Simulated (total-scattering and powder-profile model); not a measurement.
# How small crystallites broaden the lines of SrCu₂As₂

SrCu₂As₂, tetragonal, space group I4/mmm (No. 139), a = 4.186 Å and c = 10.822 Å (computed by DFT). The lines were simulated for Cu Kα₁ radiation with everything equal but the crystallites: large ones, ones of 50 nm and 8 nm, and ones with a microstrain of 0.1 %. The left panel shows the shape that the simulation gives one line, without its neighbours; the right one shows the widths of all lines.

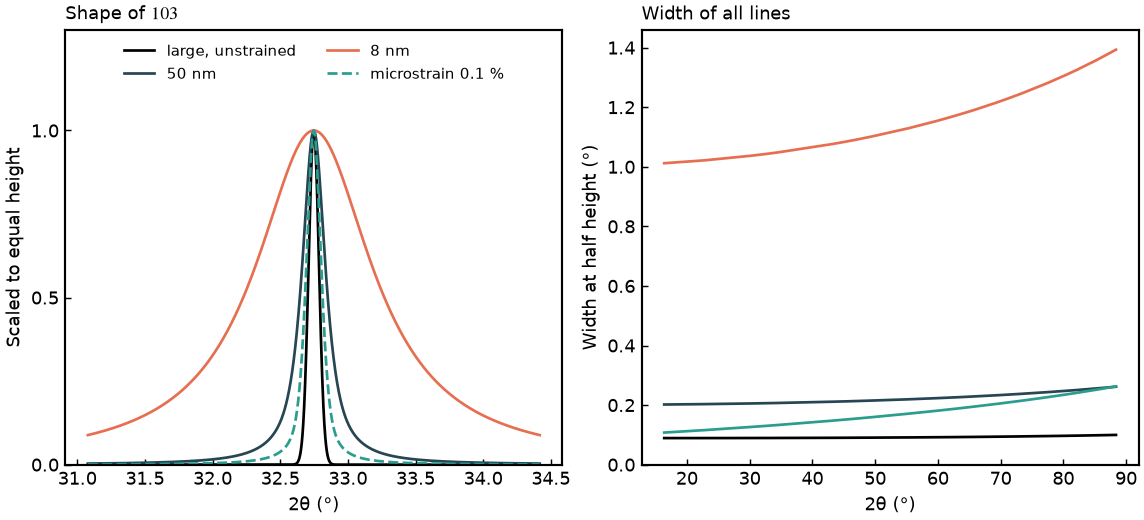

(103) at 32.7° is 0.089° wide for large, unstrained crystallites, which is the instrument's share, and 1.044° for crystallites of 8 nm. Scherrer's formula D = 0.9λ/(β cos θ), with the difference of 0.954° as β, gives 8.7 nm against the 8 nm put in; the two widths don't simply add, since the instrument's part is Gaussian and that of the size Lorentzian. Microstrain, a spread of the lattice constants, broadens lines by 4ε tan θ and so acts most at high angles (0.108° to 0.263° wide over this range at 0.1 %), while the size broadens them by 1/cos θ, nearly evenly at low angles. That difference tells the two apart.
